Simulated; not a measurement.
# V: substituted relatives, part 3 of 4

Aim: put other elements on the sites of V (V → Bi; V → Al), relax each crystal within the symmetry of the start, and see how size, gap and stability follow.

DFT PBE, scalar-relativistic, plane waves, PAW.

### 8 Coarse relaxation (Al)

File input.yaml:

```yaml
crystal:
  lattice:
    - [-1.2788759204, 1.2788759204, 1.2788759204]
    - [1.2788759204, -1.2788759204, 1.2788759204]
    - [1.2788759204, 1.2788759204, -1.2788759204]
  atoms:
    - { symbol: Al, position: [0.0, 0.0, 0.0] }
basis:
  ecutwfc: 420
kpoints:
  mp_grid: { grid: [10, 10, 10] }
hamiltonian:
  xc: pbe
scf:
  occupations: { method: gaussian, width: 0.1 }
output:
  forces: true
  stress: true
  eigenvalues: true
relax:
  adjacent_minimum: "off"
  f_tol: 0.05
  max_steps: 60
  cell: { stress_tol: 0.5 }
```

Launch:

```console
dft run input.yaml --threads 1 --pin off --max-ram 2560MiB --backend cpu --events-out ev --progress --plain --runs-dir out
```

Output:

```text
Warning: RAYON_NUM_THREADS=1 ignored (pool sized by the plan → 1); use --threads N
Engine: dft, aarch64-unknown-linux-gnu
Pseudopotentials: kind: paw
Pseudopotential: Al, paw, valence charge 3, recommended cutoff 420 eV (normal), Al.paw
Functional definition: PBE
  parameter kappa = 0.804
  parameter beta = 0.06672455060314922
  exchange = pbe_x(kappa = kappa, mu = beta*pi^2/3)
  correlation = pbe_c(beta = beta)
Crystal: 1 atoms, lattice volume = 8.367 Å³
Basis set: ecut = 420 eV, 177 PW (Γ), exchange–correlation on 30×30×30 points (8 copies of the dense FFT grid, shifted against one another)
Bands: 6, of which v1, the nominal top of the filled ones, is band 2 counted from 1 (1 counted from 0)
Symmetry: 48 space group operations
Space group: Im-3m (ITA 229), of the structure as read, at distance tolerance 2.0e-5 Å
k-points: 47 of 1000
Non-local potential: Al, projectors of the file, l = 0: 2, l = 1: 2, l = 2: 1
PAW form: soft (Blöchl's): semilocal exchange-correlation on the pseudo side does not see the compensation charge
PAW one-centre angular grid: Al, 110 points (default); XC on 64 Gauss nodes
Initial density: superposition of atomic densities (neutral atoms: chi_scale 0, normalization atom), corrected by the library's trained network
Initial wavefunctions: pseudopotential atomic-orbital guess
Functional: x = pbe(κ = 0.804, μ = 0.2195149727645171), c = pbe(β = 0.06672455060314922)
SCF iter   1: F=—  HF=-534.318901 eV  |F-HF|=—  |Δ(HF+E_count)|=         —  Δρ=1.85e-3  dr2=8.76e-5  ethr=1.77e-3  ⟨swp⟩=5.5  Hψ=2512  notcnv=0
preconditioner: auto → none  [insulator: Δε(μ)=0.141 eV  Ē_g=20.462 eV  σ=0.100 eV  W_gap=0.53  n_scr=0 (ndim 8)  ℏωp=22.2 eV  f_vac=0.000  D(μ)=0.44/eV (n_scr^D=0)  ε∞_Penn≈2.2]
SCF iter   2: F=—  HF=-534.319449 eV  |F-HF|=—  |Δ(HF+E_count)|=   5.48e-4  Δρ=9.31e-4  dr2=2.20e-5  ethr=2.92e-6  ⟨swp⟩=1.9  Hψ=712  notcnv=0
SCF iter   3: F=—  HF=-534.319647 eV  |F-HF|=—  |Δ(HF+E_count)|=   1.98e-4  Δρ=1.76e-5  dr2=1.35e-8  ethr=7.34e-7  ⟨swp⟩=2.2  Hψ=340  notcnv=0
SCF iter   4: F=—  HF=-534.319544 eV  |F-HF|=—  |Δ(HF+E_count)|=   1.03e-4  Δρ=5.02e-6  dr2=1.04e-9  ethr=4.49e-10  ⟨swp⟩=4.2  Hψ=1645  notcnv=0
iter 5 did not close the SCF: its close was put off for the readings that it lacked (scf_convergence_deferred on its scf_iter line)
SCF iter   5: F=-534.319544 eV  HF=-534.319544 eV  |F-HF|=6.93e-12  |Δ(HF+E_count)|=  5.66e-10  Δρ=6.84e-7  dr2=1.96e-11  ethr=3.47e-11  ⟨swp⟩=2.0  Hψ=336  notcnv=0
SCF iter   6: F=-534.319544 eV  HF=-534.319544 eV  |F-HF|=4.55e-13  |Δ(HF+E_count)|=  5.68e-12  Δρ=1.23e-7  dr2=5.79e-13  ethr=1.00e-12  ⟨swp⟩=1.0  Hψ=680  notcnv=0
SCF 1 converged in 6 iterations: F = -534.319544 eV  dr2 = 5.79e-13
relax step   1: F+E_penalty+E_count = -534.31954420 eV  Δ(F+E_penalty+E_count) = +0.000e0 eV  max|allowed force component| = 0.000e0 eV/Å  Δτ_max = 0.0000 Å  P = +210.336 GPa  Ω = 8.367 Å³  (6 SCF iters, dr2 threshold 1.00e-7 eV, accepted)
Crystal: 1 atoms, lattice volume = 9.651 Å³
Basis set: ecut = 420 eV, 201 PW (Γ), exchange–correlation on 30×30×30 points (8 copies of the dense FFT grid, shifted against one another)
Initial density: handed on by an earlier stage of this run
Initial wavefunctions: those handed on with the density
iter 1 solved again at ethr=4.24e-4 eV; its pass at ethr=3.10e-3 eV (dr2=1.27e-2 eV) is discarded
SCF iter   1: F=—  HF=-535.650692 eV  |F-HF|=—  |Δ(HF+E_count)|=         —  Δρ=1.29e-2  dr2=1.28e-2  ethr=4.24e-4  ⟨swp⟩=1.1  Hψ=3052  notcnv=0
preconditioner: auto → none  [insulator: Δε(μ)=0.132 eV  Ē_g=18.743 eV  σ=0.100 eV  W_gap=0.57  n_scr=0 (ndim 8)  ℏωp=20.7 eV  f_vac=0.000  D(μ)=0.57/eV (n_scr^D=0)  ε∞_Penn≈2.2]
SCF iter   2: F=—  HF=-535.639409 eV  |F-HF|=—  |Δ(HF+E_count)|=   1.13e-2  Δρ=6.40e-3  dr2=3.13e-3  ethr=4.24e-4  ⟨swp⟩=1.2  Hψ=294  notcnv=0
SCF iter   3: F=—  HF=-535.635905 eV  |F-HF|=—  |Δ(HF+E_count)|=   3.50e-3  Δρ=6.28e-5  dr2=1.12e-7  ethr=1.04e-4  ⟨swp⟩=1.2  Hψ=294  notcnv=0
SCF iter   4: F=—  HF=-535.635867 eV  |F-HF|=—  |Δ(HF+E_count)|=   3.85e-5  Δρ=1.07e-5  dr2=3.16e-9  ethr=3.33e-9  ⟨swp⟩=6.1  Hψ=1621  notcnv=0
SCF iter   5: F=-535.635867 eV  HF=-535.635867 eV  |F-HF|=9.50e-11  |Δ(HF+E_count)|=  5.09e-10  Δρ=1.32e-6  dr2=9.74e-11  ethr=1.05e-10  ⟨swp⟩=1.1  Hψ=780  notcnv=0
SCF 2 converged in 5 iterations: F = -535.635867 eV  dr2 = 9.74e-11
relax step   2: F+E_penalty+E_count = -535.63586689 eV  Δ(F+E_penalty+E_count) = -1.316e0 eV  max|allowed force component| = 0.000e0 eV/Å  Δτ_max = 0.0000 Å  P = +126.009 GPa  Ω = 9.651 Å³  energy of the carried Pulay correction = -1.242e-3 eV  (5 SCF iters, dr2 threshold 1.00e-7 eV, accepted)
Crystal: 1 atoms, lattice volume = 11.060 Å³
Basis set: ecut = 420 eV, 225 PW (Γ), exchange–correlation on 30×30×30 points (8 copies of the dense FFT grid, shifted against one another)
iter 1 solved again at ethr=2.45e-4 eV; its pass at ethr=3.10e-3 eV (dr2=7.35e-3 eV) is discarded
SCF iter   1: F=—  HF=-536.490734 eV  |F-HF|=—  |Δ(HF+E_count)|=         —  Δρ=8.76e-3  dr2=7.41e-3  ethr=2.45e-4  ⟨swp⟩=1.1  Hψ=2988  notcnv=0
preconditioner: auto → none  [metal: Δε(μ)=0.108 eV  Ē_g=17.158 eV  σ=0.100 eV  W_gap=0.48  n_scr=0 (ndim 8)  ℏωp=19.3 eV  f_vac=0.000  D(μ)=0.35/eV (n_scr^D=0)]
SCF iter   2: F=—  HF=-536.483789 eV  |F-HF|=—  |Δ(HF+E_count)|=   6.94e-3  Δρ=4.32e-3  dr2=1.80e-3  ethr=2.45e-4  ⟨swp⟩=1.1  Hψ=285  notcnv=0
SCF iter   3: F=—  HF=-536.481622 eV  |F-HF|=—  |Δ(HF+E_count)|=   2.17e-3  Δρ=4.49e-5  dr2=7.03e-8  ethr=6.00e-5  ⟨swp⟩=1.1  Hψ=291  notcnv=0
SCF iter   4: F=—  HF=-536.481723 eV  |F-HF|=—  |Δ(HF+E_count)|=   1.01e-4  Δρ=5.97e-6  dr2=9.42e-10  ethr=2.34e-9  ⟨swp⟩=6.0  Hψ=1564  notcnv=0
SCF iter   5: F=-536.481723 eV  HF=-536.481723 eV  |F-HF|=2.50e-12  |Δ(HF+E_count)|=   3.32e-9  Δρ=4.40e-7  dr2=1.47e-11  ethr=3.14e-11  ⟨swp⟩=1.0  Hψ=773  notcnv=0
SCF 3 converged in 5 iterations: F = -536.481723 eV  dr2 = 1.47e-11
relax step   3: F+E_penalty+E_count = -536.48172318 eV  Δ(F+E_penalty+E_count) = -8.459e-1 eV  max|allowed force component| = 0.000e0 eV/Å  Δτ_max = 0.0000 Å  P = +71.345 GPa  Ω = 11.060 Å³  energy of the carried Pulay correction = -2.419e-3 eV  (5 SCF iters, dr2 threshold 1.00e-7 eV, accepted)
Crystal: 1 atoms, lattice volume = 12.600 Å³
Basis set: ecut = 420 eV, 249 PW (Γ), exchange–correlation on 30×30×30 points (8 copies of the dense FFT grid, shifted against one another)
iter 1 solved again at ethr=1.55e-4 eV; its pass at ethr=3.10e-3 eV (dr2=4.65e-3 eV) is discarded
SCF iter   1: F=—  HF=-536.988514 eV  |F-HF|=—  |Δ(HF+E_count)|=         —  Δρ=6.24e-3  dr2=4.69e-3  ethr=1.55e-4  ⟨swp⟩=1.0  Hψ=2940  notcnv=0
preconditioner: auto → none  [metal: Δε(μ)=0.100 eV  Ē_g=15.769 eV  σ=0.100 eV  W_gap=0.49  n_scr=0 (ndim 8)  ℏωp=18.1 eV  f_vac=0.000  D(μ)=0.58/eV (n_scr^D=0)]
SCF iter   2: F=—  HF=-536.984041 eV  |F-HF|=—  |Δ(HF+E_count)|=   4.47e-3  Δρ=3.03e-3  dr2=1.10e-3  ethr=1.55e-4  ⟨swp⟩=1.0  Hψ=283  notcnv=0
SCF iter   3: F=—  HF=-536.982655 eV  |F-HF|=—  |Δ(HF+E_count)|=   1.39e-3  Δρ=3.90e-5  dr2=7.74e-8  ethr=3.68e-5  ⟨swp⟩=1.1  Hψ=290  notcnv=0
SCF iter   4: F=—  HF=-536.982849 eV  |F-HF|=—  |Δ(HF+E_count)|=   1.94e-4  Δρ=5.55e-6  dr2=2.18e-9  ethr=2.58e-9  ⟨swp⟩=5.8  Hψ=1524  notcnv=0
SCF iter   5: F=-536.982849 eV  HF=-536.982849 eV  |F-HF|=7.16e-12  |Δ(HF+E_count)|=   3.65e-9  Δρ=2.92e-7  dr2=6.93e-12  ethr=7.26e-11  ⟨swp⟩=2.0  Hψ=779  notcnv=0
SCF 4 converged in 5 iterations: F = -536.982849 eV  dr2 = 6.93e-12
relax step   4: F+E_penalty+E_count = -536.98284920 eV  Δ(F+E_penalty+E_count) = -5.011e-1 eV  max|allowed force component| = 0.000e0 eV/Å  Δτ_max = 0.0000 Å  P = +36.427 GPa  Ω = 12.600 Å³  energy of the carried Pulay correction = -3.527e-3 eV  (5 SCF iters, dr2 threshold 1.00e-7 eV, accepted)
Crystal: 1 atoms, lattice volume = 14.277 Å³
Basis set: ecut = 420 eV, 321 PW (Γ), exchange–correlation on 30×30×30 points (8 copies of the dense FFT grid, shifted against one another)
iter 1 solved again at ethr=1.55e-4 eV; its pass at ethr=3.10e-3 eV (dr2=4.65e-3 eV) is discarded
SCF iter   1: F=—  HF=-537.251669 eV  |F-HF|=—  |Δ(HF+E_count)|=         —  Δρ=5.60e-3  dr2=4.70e-3  ethr=1.55e-4  ⟨swp⟩=1.0  Hψ=2918  notcnv=0
preconditioner: auto → none  [insulator: Δε(μ)=0.132 eV  Ē_g=14.556 eV  σ=0.100 eV  W_gap=0.60  n_scr=0 (ndim 8)  ℏωp=17.0 eV  f_vac=0.000  D(μ)=0.38/eV (n_scr^D=0)  ε∞_Penn≈2.4]
SCF iter   2: F=—  HF=-537.248117 eV  |F-HF|=—  |Δ(HF+E_count)|=   3.55e-3  Δρ=2.69e-3  dr2=1.08e-3  ethr=1.55e-4  ⟨swp⟩=1.0  Hψ=283  notcnv=0
SCF iter   3: F=—  HF=-537.247009 eV  |F-HF|=—  |Δ(HF+E_count)|=   1.11e-3  Δρ=3.31e-5  dr2=7.44e-8  ethr=3.59e-5  ⟨swp⟩=1.0  Hψ=282  notcnv=0
SCF iter   4: F=—  HF=-537.247126 eV  |F-HF|=—  |Δ(HF+E_count)|=   1.17e-4  Δρ=8.30e-6  dr2=6.63e-9  ethr=2.48e-9  ⟨swp⟩=5.3  Hψ=1479  notcnv=0
SCF iter   5: F=-537.247126 eV  HF=-537.247126 eV  |F-HF|=5.39e-11  |Δ(HF+E_count)|=   2.80e-9  Δρ=1.16e-6  dr2=1.66e-10  ethr=2.21e-10  ⟨swp⟩=1.0  Hψ=774  notcnv=0
SCF 5 converged in 5 iterations: F = -537.247126 eV  dr2 = 1.66e-10
relax step   5: F+E_penalty+E_count = -537.24712627 eV  Δ(F+E_penalty+E_count) = -2.643e-1 eV  max|allowed force component| = 0.000e0 eV/Å  Δτ_max = 0.0000 Å  P = +16.112 GPa  Ω = 14.277 Å³  energy of the carried Pulay correction = -4.568e-3 eV  (5 SCF iters, dr2 threshold 1.00e-7 eV, accepted)
Crystal: 1 atoms, lattice volume = 16.146 Å³
iter 1 solved again at ethr=6.87e-5 eV; its pass at ethr=3.10e-3 eV (dr2=2.06e-3 eV) is discarded
SCF iter   1: F=—  HF=-537.347081 eV  |F-HF|=—  |Δ(HF+E_count)|=         —  Δρ=3.38e-3  dr2=2.09e-3  ethr=6.87e-5  ⟨swp⟩=1.0  Hψ=2921  notcnv=0
preconditioner: auto → none  [metal: Δε(μ)=0.049 eV  Ē_g=13.443 eV  σ=0.100 eV  W_gap=0.26  n_scr=0 (ndim 8)  ℏωp=16.0 eV  f_vac=0.000  D(μ)=0.39/eV (n_scr^D=0)]
SCF iter   2: F=—  HF=-537.345149 eV  |F-HF|=—  |Δ(HF+E_count)|=   1.93e-3  Δρ=1.63e-3  dr2=4.82e-4  ethr=6.87e-5  ⟨swp⟩=1.0  Hψ=282  notcnv=0
SCF iter   3: F=—  HF=-537.344550 eV  |F-HF|=—  |Δ(HF+E_count)|=   5.99e-4  Δρ=2.41e-5  dr2=4.98e-8  ethr=1.61e-5  ⟨swp⟩=1.0  Hψ=282  notcnv=0
SCF iter   4: F=—  HF=-537.344472 eV  |F-HF|=—  |Δ(HF+E_count)|=   7.87e-5  Δρ=8.05e-6  dr2=6.94e-9  ethr=1.66e-9  ⟨swp⟩=5.2  Hψ=1464  notcnv=0
SCF iter   5: F=-537.344472 eV  HF=-537.344472 eV  |F-HF|=4.66e-12  |Δ(HF+E_count)|=   3.78e-9  Δρ=1.56e-6  dr2=3.18e-10  ethr=2.31e-10  ⟨swp⟩=1.0  Hψ=774  notcnv=0
SCF 6 converged in 5 iterations: F = -537.344472 eV  dr2 = 3.18e-10
relax step   6: F+E_penalty+E_count = -537.34447165 eV  Δ(F+E_penalty+E_count) = -9.735e-2 eV  max|allowed force component| = 0.000e0 eV/Å  Δτ_max = 0.0000 Å  P = +2.091 GPa  Ω = 16.146 Å³  energy of the carried Pulay correction = -5.568e-3 eV  (5 SCF iters, dr2 threshold 1.00e-7 eV, accepted)
Crystal: 1 atoms, lattice volume = 16.490 Å³
iter 1 solved again at ethr=1.48e-6 eV; its pass at ethr=3.10e-3 eV (dr2=4.43e-5 eV) is discarded
SCF iter   1: F=—  HF=-537.347011 eV  |F-HF|=—  |Δ(HF+E_count)|=         —  Δρ=5.04e-4  dr2=4.83e-5  ethr=1.48e-6  ⟨swp⟩=2.0  Hψ=2687  notcnv=0
preconditioner: auto → none  [metal: Δε(μ)=0.029 eV  Ē_g=13.259 eV  σ=0.100 eV  W_gap=0.16  n_scr=0 (ndim 8)  ℏωp=15.8 eV  f_vac=0.000  D(μ)=0.40/eV (n_scr^D=0)]
SCF iter   2: F=—  HF=-537.346853 eV  |F-HF|=—  |Δ(HF+E_count)|=   1.58e-4  Δρ=2.41e-4  dr2=1.09e-5  ethr=1.48e-6  ⟨swp⟩=1.0  Hψ=282  notcnv=0
SCF iter   3: F=-537.346839 eV  HF=-537.346839 eV  |F-HF|=6.94e-10  |Δ(HF+E_count)|=   1.36e-5  Δρ=2.16e-6  dr2=3.30e-10  ethr=3.33e-9  ⟨swp⟩=3.4  Hψ=1149  notcnv=0
SCF 7 converged in 3 iterations: F = -537.346839 eV  dr2 = 3.30e-10
relax step   7: F+E_penalty+E_count = -537.34683943 eV  Δ(F+E_penalty+E_count) = -2.368e-3 eV  max|allowed force component| = 0.000e0 eV/Å  Δτ_max = 0.0000 Å  P = +0.299 GPa  Ω = 16.490 Å³  energy of the carried Pulay correction = -5.737e-3 eV  (3 SCF iters, dr2 threshold 1.00e-7 eV, accepted)
Basis set: ecut = 420 eV, 321 PW (Γ), exchange–correlation on 40×40×40 points (8 copies of the dense FFT grid, shifted against one another)
Initial wavefunctions: pseudopotential atomic-orbital guess (no wavefunctions were taken with the density)
iter 1 solved again at ethr=2.24e-6 eV; its pass at ethr=3.10e-3 eV (dr2=6.71e-5 eV) is discarded
SCF iter   1: F=—  HF=-537.419696 eV  |F-HF|=—  |Δ(HF+E_count)|=         —  Δρ=1.48e-3  dr2=6.61e-5  ethr=2.24e-6  ⟨swp⟩=1.9  Hψ=3116  notcnv=0
preconditioner: auto → none  [metal: Δε(μ)=0.039 eV  Ē_g=13.245 eV  σ=0.100 eV  W_gap=0.21  n_scr=0 (ndim 8)  ℏωp=15.8 eV  f_vac=0.000  D(μ)=0.39/eV (n_scr^D=0)]
SCF iter   2: F=—  HF=-537.419941 eV  |F-HF|=—  |Δ(HF+E_count)|=   2.45e-4  Δρ=7.51e-4  dr2=1.64e-5  ethr=2.20e-6  ⟨swp⟩=1.0  Hψ=284  notcnv=0
SCF iter   3: F=—  HF=-537.420028 eV  |F-HF|=—  |Δ(HF+E_count)|=   8.75e-5  Δρ=1.25e-5  dr2=5.98e-9  ethr=5.47e-7  ⟨swp⟩=2.0  Hψ=351  notcnv=0
SCF iter   4: F=—  HF=-537.420028 eV  |F-HF|=—  |Δ(HF+E_count)|=   1.77e-7  Δρ=8.69e-7  dr2=5.27e-11  ethr=3.33e-11  ⟨swp⟩=4.9  Hψ=1364  notcnv=0
SCF iter   5: F=-537.420028 eV  HF=-537.420028 eV  |F-HF|=1.14e-13  |Δ(HF+E_count)|=  7.05e-11  Δρ=1.00e-8  dr2=6.08e-15  ethr=1.76e-12  ⟨swp⟩=1.0  Hψ=775  notcnv=0
SCF 8 converged in 5 iterations: F = -537.420028 eV  dr2 = 6.08e-15
relax step   8: F+E_penalty+E_count = -537.42002809 eV  Δ(F+E_penalty+E_count) = -7.319e-2 eV  max|allowed force component| = 0.000e0 eV/Å  Δτ_max = 0.0000 Å  P = +2.377 GPa  Ω = 16.490 Å³  stress off target by 2.38e0 GPa  SCF on the basis re-selected at this cell (its energy is not comparable with the rows above)  (5 SCF iters)
basis re-selected at this cell: Δ(F+E_penalty+E_count) = -7.319e-2 eV, ΔP = +2.078 GPa vs the last step (what re-selecting the basis moved, of the pressure what is left beyond the Pulay correction that the steps carried, after the strain that the cell walked since its last selection, with what the two solves' SCF thresholds leave and, on support functions, any second-order correction that the steps lacked; it is no measure of the basis error at this ecutwfc). The dense FFT grid was sized anew with the basis: this SCF ran on 20×20×20 points, the steps before it on 15×15×15, so part of this shift can come from that change (see relax.cell in the input reference). This SCF's stress stands 2.38e0 GPa from its target on what of the cell is left free (relax.cell.stress_tol is 5.00e-1 GPa) and its largest allowed force component is 0.00e0 eV/Å (relax.f_tol is 5.00e-2 eV/Å): not within both, so this SCF does not close the relaxation
Crystal: 1 atoms, lattice volume = 16.990 Å³
iter 1 solved again at ethr=2.94e-6 eV; its pass at ethr=3.10e-3 eV (dr2=8.83e-5 eV) is discarded
SCF iter   1: F=—  HF=-537.423713 eV  |F-HF|=—  |Δ(HF+E_count)|=         —  Δρ=7.07e-4  dr2=9.88e-5  ethr=2.94e-6  ⟨swp⟩=2.1  Hψ=2895  notcnv=0
preconditioner: auto → none  [insulator: Δε(μ)=0.273 eV  Ē_g=12.969 eV  σ=0.100 eV  W_gap=0.52  n_scr=0 (ndim 8)  ℏωp=15.6 eV  f_vac=0.000  D(μ)=0.41/eV (n_scr^D=0)  ε∞_Penn≈2.4]
SCF iter   2: F=—  HF=-537.423631 eV  |F-HF|=—  |Δ(HF+E_count)|=   8.15e-5  Δρ=3.41e-4  dr2=2.29e-5  ethr=2.94e-6  ⟨swp⟩=1.0  Hψ=282  notcnv=0
SCF iter   3: F=-537.423603 eV  HF=-537.423603 eV  |F-HF|=2.74e-9  |Δ(HF+E_count)|=   2.78e-5  Δρ=5.47e-6  dr2=3.10e-9  ethr=3.33e-9  ⟨swp⟩=3.8  Hψ=1446  notcnv=0
SCF 9 converged in 3 iterations: F = -537.423603 eV  dr2 = 3.10e-9
relax step   9: F+E_penalty+E_count = -537.42360348 eV  Δ(F+E_penalty+E_count) = -3.575e-3 eV  max|allowed force component| = 0.000e0 eV/Å  Δτ_max = 0.0000 Å  P = +0.115 GPa  Ω = 16.990 Å³  energy of the carried Pulay correction = -2.133e-4 eV  (3 SCF iters, dr2 threshold 1.00e-7 eV, accepted)
iter 1 solved again at ethr=5.78e-10 eV; its pass at ethr=3.10e-3 eV (dr2=1.73e-8 eV) is discarded
SCF iter   1: F=—  HF=-537.423810 eV  |F-HF|=—  |Δ(HF+E_count)|=         —  Δρ=2.49e-5  dr2=1.19e-8  ethr=5.78e-10  ⟨swp⟩=3.1  Hψ=3359  notcnv=0
preconditioner: auto → none  [insulator: Δε(μ)=0.272 eV  Ē_g=12.968 eV  σ=0.100 eV  W_gap=0.51  n_scr=0 (ndim 8)  ℏωp=15.6 eV  f_vac=0.000  D(μ)=0.41/eV (n_scr^D=0)  ε∞_Penn≈2.4]
SCF iter   2: F=—  HF=-537.423819 eV  |F-HF|=—  |Δ(HF+E_count)|=   8.22e-6  Δρ=1.24e-5  dr2=2.84e-9  ethr=3.96e-10  ⟨swp⟩=2.0  Hψ=351  notcnv=0
SCF iter   3: F=-537.423819 eV  HF=-537.423819 eV  |F-HF|=2.40e-11  |Δ(HF+E_count)|=   2.91e-8  Δρ=6.08e-7  dr2=3.96e-11  ethr=3.33e-11  ⟨swp⟩=4.3  Hψ=869  notcnv=0
SCF 10 converged in 3 iterations: F = -537.423819 eV  dr2 = 3.96e-11
relax step  10: F+E_penalty+E_count = -537.42381865 eV  Δ(F+E_penalty+E_count) = -2.152e-4 eV  max|allowed force component| = 0.000e0 eV/Å  Δτ_max = 0.0000 Å  P = +0.120 GPa  Ω = 16.990 Å³  stress off target by 1.20e-1 GPa  SCF on the basis re-selected at this cell (its energy is not comparable with the rows above)  (3 SCF iters)
basis re-selected at this cell: Δ(F+E_penalty+E_count) = -2.152e-4 eV, ΔP = +0.005 GPa vs the last step (what re-selecting the basis moved, of the pressure what is left beyond the Pulay correction that the steps carried, after the strain that the cell walked since its last selection, with what the two solves' SCF thresholds leave and, on support functions, any second-order correction that the steps lacked; it is no measure of the basis error at this ecutwfc). This SCF's stress stands 1.20e-1 GPa from its target on what of the cell is left free (relax.cell.stress_tol is 5.00e-1 GPa) and its largest allowed force component is 0.00e0 eV/Å (relax.f_tol is 5.00e-2 eV/Å): within both
SCF converged after 3 iterations
Free energy (F): -537.423819 eV
Harris-Foulkes:  -537.423819 eV  (|F-HF|=2.40e-11)
Internal energy: -537.421791 eV  (E = F + TS)
E sigma→0 (E₀):  -537.422805 eV
Entropy (-TS):   -0.002027 eV (-2.027 meV/atom)
Fermi energy:    7.621934 eV
--- Per-component energies (eV) ---
  E_band       = 9.959698
  E_kinetic    = 22.234559
  E_local      = 9.421454  (includes V_loc(G=0)·N_el)
  E_nonlocal   = 10.518637
  E_hartree    = 0.060427
  E_xc         = -39.547441
  E_vxc        = -28.696506  (∫ρ·V_xc dr)
  E_paw        = -467.302931  (= ΣΔE_a)
  E_vpaw       = -3.639297  (= ΣTr[D̂ρ^β])
  E_aug_tail   = -0.000002  (compensation charges beyond the density's cutoff)
  E_ewald      = -72.806494
  E_smearing   = -0.002027  (= −TS)
  E_closure    = 0.000000  (closes the sum)
  Σ components = -537.423819   (vs F -537.423819, Δ=0.00e0)
--- Forces (eV/Å), atoms counted from 1 ---
  atom   1  Al    -0.00000000     0.00000000     0.00000000
  max |Σ_I F_I| component: 1.28e-32 eV/Å
--- Stress (GPa, compression-positive) ---
        0.120099      -0.000000      -0.000000
       -0.000000       0.120099       0.000000
       -0.000000      -0.000000       0.120099
  P = ⅓ Tr σ = 0.1201 GPa (1.201 kbar)
--- Band table (eV; the first three rows and the last of 47) ---
  k-point 0: bands = ["-3.2805", "20.6244", "20.6244", "20.6244", "21.9266", "21.9266"]
  k-point 1: bands = ["-2.9985", "17.8421", "19.1336", "19.6605", "20.9955", "22.1007"]
  k-point 2: bands = ["-2.1558", "13.8131", "17.5913", "18.1058", "19.5361", "20.7711"]
  k-point 46: bands = ["9.4649", "9.4649", "9.4649", "10.6527", "10.6527", "12.8944"]
--- Relaxed structure (8 steps of the walk, 8 accepted, 2 SCFs on fresh bases) ---
  F+E_penalty+E_count = -537.42381865 eV   max|allowed force component| = 0.000e0 eV/Å   (the final SCF, on the basis selected at the relaxed cell)
  cell:  # Å, volume = 16.9896 Å³
    - [-1.6194745013711844, 1.6194745013711844, 1.6194745013711849]
    - [1.6194745013711844, -1.6194745013711844, 1.6194745013711849]
    - [1.6194745013711844, 1.6194745013711844, -1.6194745013711849]
  atoms:
    - { symbol: Al, position: [0.0, 0.0, 0.0] }
```

Wall time 4.3 s (1 thread of Arm Neoverse V1, shared host); peak memory 0.25 GiB.

Step by step:

| step | E - E(step 1) (eV/cell) | largest force component (eV/Å) | pressure (GPa) | volume (Å³) |
| --- | --- | --- | --- | --- |
| 1 | 0.0000 | 0.0000 | 210.34 | 8.37 |
| 2 | -1.3163 | 0.0000 | 126.01 | 9.65 |
| 3 | -2.1622 | 0.0000 | 71.35 | 11.06 |
| 4 | -2.6633 | 0.0000 | 36.43 | 12.60 |
| 5 | -2.9276 | 0.0000 | 16.11 | 14.28 |
| 6 | -3.0249 | 0.0000 | 2.09 | 16.15 |
| 7 | -3.0273 | 0.0000 | 0.30 | 16.49 |
| 8 | -3.1005 | 0.0000 | 2.38 | 16.49 |
| 9 | -3.1041 | 0.0000 | 0.12 | 16.99 |
| 10 | -3.1043 | 0.0000 | 0.12 | 16.99 |

Step 1 is the start. Steps 8, 10 each repeat the geometry before them on a plane-wave basis chosen anew, so the energy can jump there without any move.

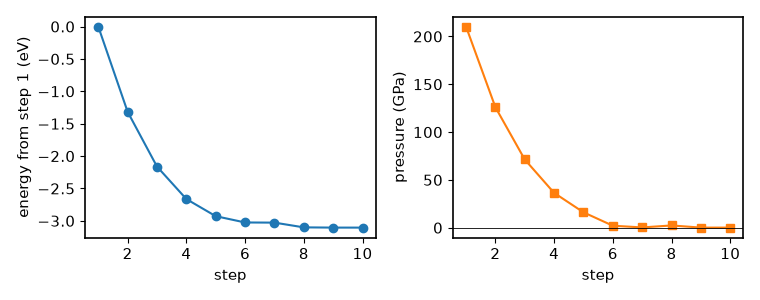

Energy and pressure along the relaxation.

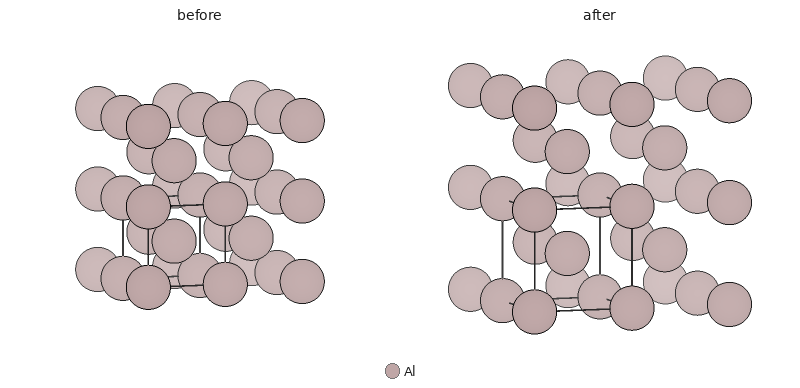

Before and after, at one scale.

Lengths and angles in the start's conventional setting:

|  | before | after | change |
| --- | --- | --- | --- |
| a (Å) | 2.558 | 3.239 | +26.6 % |
| b (Å) | 2.558 | 3.239 | +26.6 % |
| c (Å) | 2.558 | 3.239 | +26.6 % |
| volume (Å³/atom) | 8.37 | 16.99 | +103.1 % |
| shortest distance (Å) | 2.215 | 2.805 | +26.6 % |
| space group (0.01 Å) | Im-3m | Im-3m | same |

The run keeps the 48 symmetry operations of the start, so it could not have lowered the symmetry.

(Part 3 of 4 ends here.)
